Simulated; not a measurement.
**SrFe2As2: density, localisation and related maps**

```
Sr Fe As
1.0
     0.00000   -5.46500    0.00000
     5.53000    0.00000    0.00000
     0.00000    0.00000   12.21300
Sr Fe As
4 8 8
Direct
  0.00000 0.00000 0.00000
  0.00000 0.50000 0.50000
  0.50000 0.00000 0.50000
  0.50000 0.50000 0.00000
  0.75000 0.25000 0.25000
  0.75000 0.75000 0.75000
  0.25000 0.25000 0.75000
  0.25000 0.75000 0.25000
  0.75000 0.25000 0.75000
  0.75000 0.75000 0.25000
  0.25000 0.25000 0.25000
  0.25000 0.75000 0.75000
  0.00000 0.00000 0.36120
  0.00000 0.50000 0.86120
  0.50000 0.00000 0.86120
  0.50000 0.50000 0.36120
  0.00000 0.00000 0.63880
  0.00000 0.50000 0.13880
  0.50000 0.00000 0.13880
  0.50000 0.50000 0.63880
```

Space group Fmmm; not relaxed (largest force 1.1 eV/Å); computed pressure about 6 GPa in this cell; the SCF solution may not be the lowest one; the program warned that another magnetic order may lie lower; spin-polarised.

Computed with DFT r2SCAN, scalar-relativistic, plane waves, PAW.

Core electrons are frozen (PAW), and the valence fields are smoothed inside the atomic spheres.

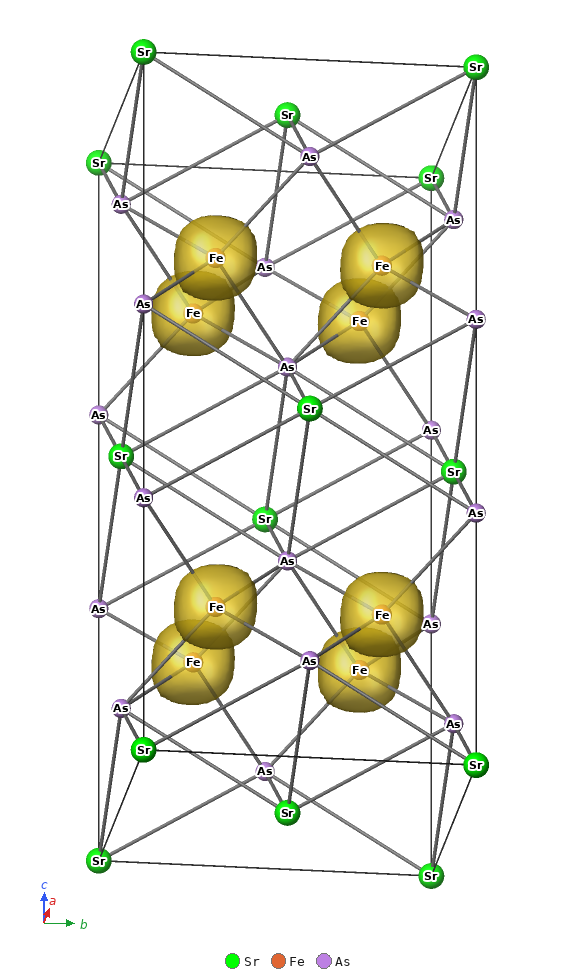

Figure 1. Isosurface of the spin density at +0.4 e/Å³ (yellow), seen at an oblique angle. Sticks mark near contacts.

Q: Describe the spin distribution.

A: The spin density sits on Fe: +2.7 μB (×8) in one cell of 20 atoms: parallel moments (a ferromagnetic arrangement) in this solution. The cell of the calculation (10 atoms) carries 10.8 μB of net spin moment.

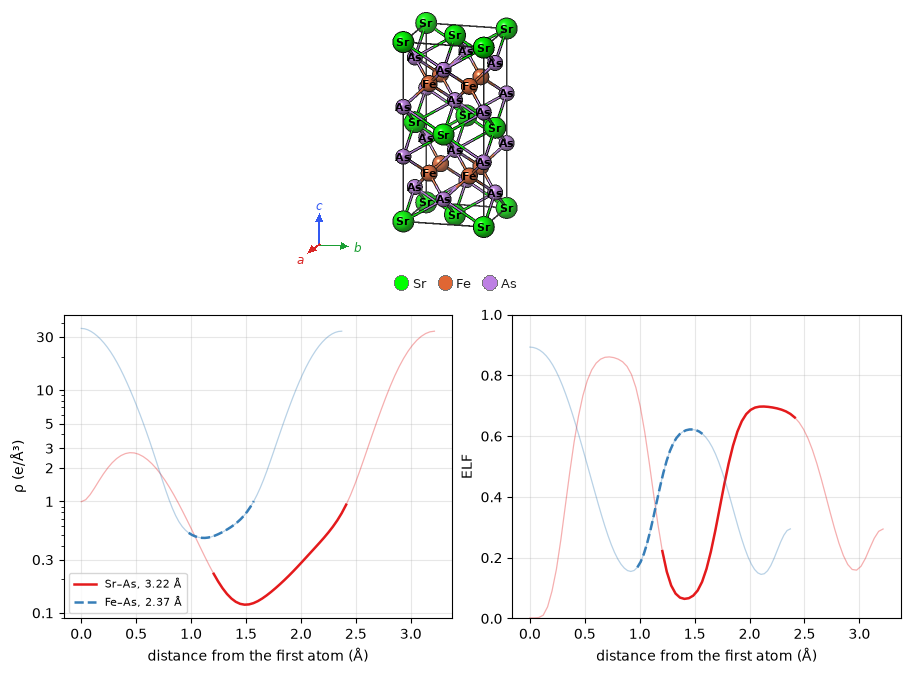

Figure 2. Valence charge density (pseudo) and electron localisation function along straight lines between neighbouring atoms. Thin, pale parts lie inside the atomic spheres. The structure is drawn too.

Q: Compare the contacts.

A: Sr–As (3.22 Å): ρ is about 0.13 e/Å³ halfway; the ELF is about 0.15 at the midpoint; no localised pair shows between them.
Fe–As (2.37 Å): ρ at the midpoint is about 0.48 e/Å³; the ELF is about 0.45 at the midpoint.

Cost: the r2SCAN single point behind this (10 atoms in its input) needed 6 min of wall time on 4 threads of Arm Neoverse V1, with a peak memory of 3.7 GiB. Command: `dft run input.yaml --threads 4 --pin off --max-ram 8192MiB --backend cpu --events-out ev --progress --plain --runs-dir out`. The host was shared with other jobs. The program was a development build.
